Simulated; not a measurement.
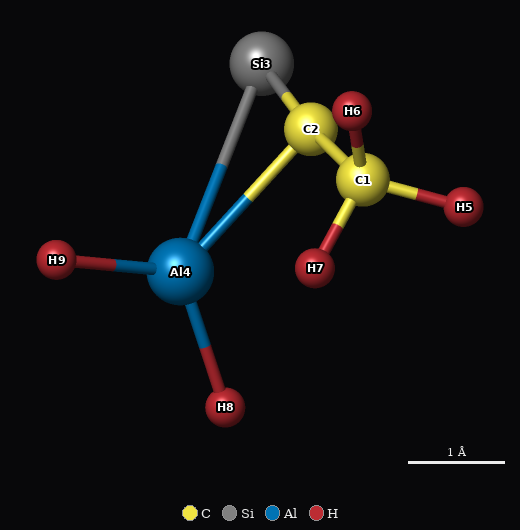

The input geometry (ball-and-stick view, seen at a tilt; atoms are numbered from 1 in the order of the input). Sticks mark near contacts. Bond lengths as drawn: Al–C 2.02 Å, Al–H 1.59 Å, Al–Si 2.68 Å, C–C 1.48 Å, C–H 1.09 to 1.12 Å and C–Si 1.65 Å.

## Single-point calculation, with input and output: C₂H₅AlSi

System: C₂H₅AlSi.
Method: RKS PBE0-D4/def2-TZVPP.

The geometry is a minimum found at another level. The geometry comes from this level: PBE0-D4/def2-TZVP.

Input file:
```yaml
crystal:
  periodic: [false, false, false]
  atoms:
    - {symbol: C, position_ang: [0.445128, 0.874740, -0.642107]}
    - {symbol: C, position_ang: [-0.907947, 0.296703, -0.458257]}
    - {symbol: Si, position_ang: [-2.461673, -0.258927, -0.341073]}
    - {symbol: Al, position_ang: [-0.201765, -1.063901, 0.859569]}
    - {symbol: H, position_ang: [0.785917, 0.787562, -1.677990]}
    - {symbol: H, position_ang: [0.485230, 1.922878, -0.331258]}
    - {symbol: H, position_ang: [1.250453, 0.380081, -0.045662]}
    - {symbol: H, position_ang: [0.524020, -2.354385, 0.292560]}
    - {symbol: H, position_ang: [0.080636, -0.584741, 2.344217]}
basis:
  gaussian: {orbitals: def2-TZVPP}
hamiltonian: {xc: pbe0, dispersion: d4}
output: {orbitals: {seedname: orbitals}}
```

Hardware: 2 threads of Arm Neoverse V1, 23 GiB of memory available, shared host.

Launched with:
```bash
dft run in.yaml --threads 2 --pin off --events-out ev --progress --plain --max-ram 4352MiB
```

Log:
```
Functional definition: PBE0
  name "PBE0"
  cite "Adamo & Barone, J. Chem. Phys. 110, 6158 (1999) doi:10.1063/1.478522"
  cite "Perdew, Burke & Ernzerhof, Phys. Rev. Lett. 77, 3865 (1996) doi:10.1103/PhysRevLett.77.3865"
  parent pbe
  parameter a = 0.25
  parameter kappa = 0.804
  parameter beta = 0.06672455060314922
  exchange = (1 - a)*pbe_x(kappa = kappa, mu = beta*pi^2/3) + a*exact_x
  correlation = pbe_c(beta = beta)
1246 factors; their error is unknown
mean field evaluation 1: about -16606.0992 eV, gradient 7.3e1 eV
mean field evaluation 2: about -16552.4481 eV, gradient 1.4e2 eV
mean field evaluation 4: about -16619.3619 eV, gradient 1.1e1 eV
mean field evaluation 8: about -16619.6597 eV, gradient 2.9e-1 eV
mean field evaluation 16: about -16619.6815 eV, gradient 1.3e-4 eV
mean field -16619.68146480 eV, -610.7620286066 hartree, gradient 2.8e-5 eV, S^2 0.000000; 0 other end points of the search recorded, 0 dependent functions left out
reference -16619.68149891 eV, -610.7620298604 hartree; 22, 22 occupied and 194, 194 virtual orbitals, 1246 factors
Total energy: -16619.86791117 eV, -610.7688803844 hartree
```

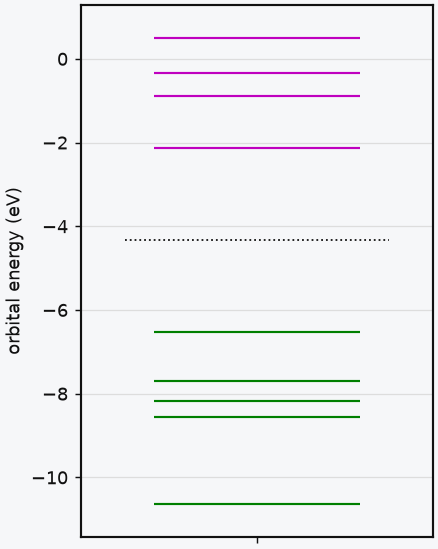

Orbital energies near the frontier; the dotted line parts filled from empty levels, and levels within 0.02 eV of each other stand side by side. Highest filled −6.52 eV, lowest empty −2.14 eV, 4.38 eV apart.

Summary:

```json
{"quantity": "outcome", "value": "converged"}
{"quantity": "total energy", "value": "−16619.8679 eV"}
{"quantity": "mean-field energy", "value": "−16619.6815 eV"}
{"quantity": "dispersion energy", "value": "−0.1864 eV"}
{"quantity": "SCF solution under orbital rotations", "value": "stable"}
{"quantity": "HOMO", "value": "−6.52 eV"}
{"quantity": "LUMO", "value": "−2.14 eV"}
{"quantity": "wall time", "value": "4.1 s (CPU time 7.9 s)"}
{"quantity": "peak memory", "value": "0.45 GiB"}
```
